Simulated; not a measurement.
# Vibrational modes of CdF₂

CdF₂ (space group Fm3̄m, No. 225), with a = 5.298 Å. The arrows show how the atoms move in one of the vibrations at the zone centre; half a period later all arrows turn round. Modes computed with LDA by linear response, at the computed lattice constants.

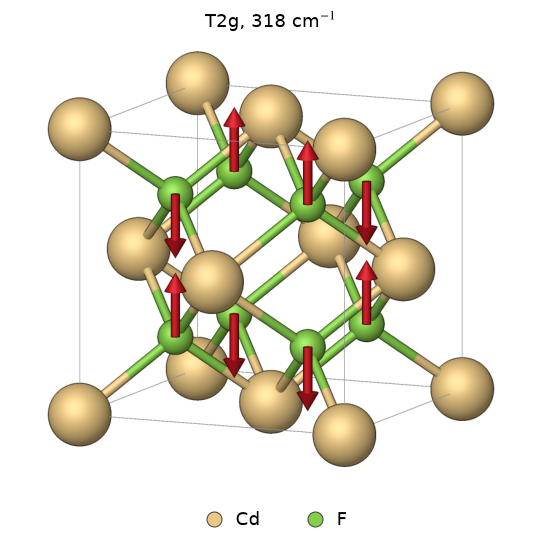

The T2g mode at 318 cm⁻¹ is threefold, so the motion can also point elsewhere; in it only F atoms move. It absorbs no infrared light.

Measured cost: 12 s on 4 threads of Arm Neoverse V1, shared host (DFPT phonons, LDA, CdF2, 3 atoms, k-mesh 8×8×8, cutoff 420 eV).
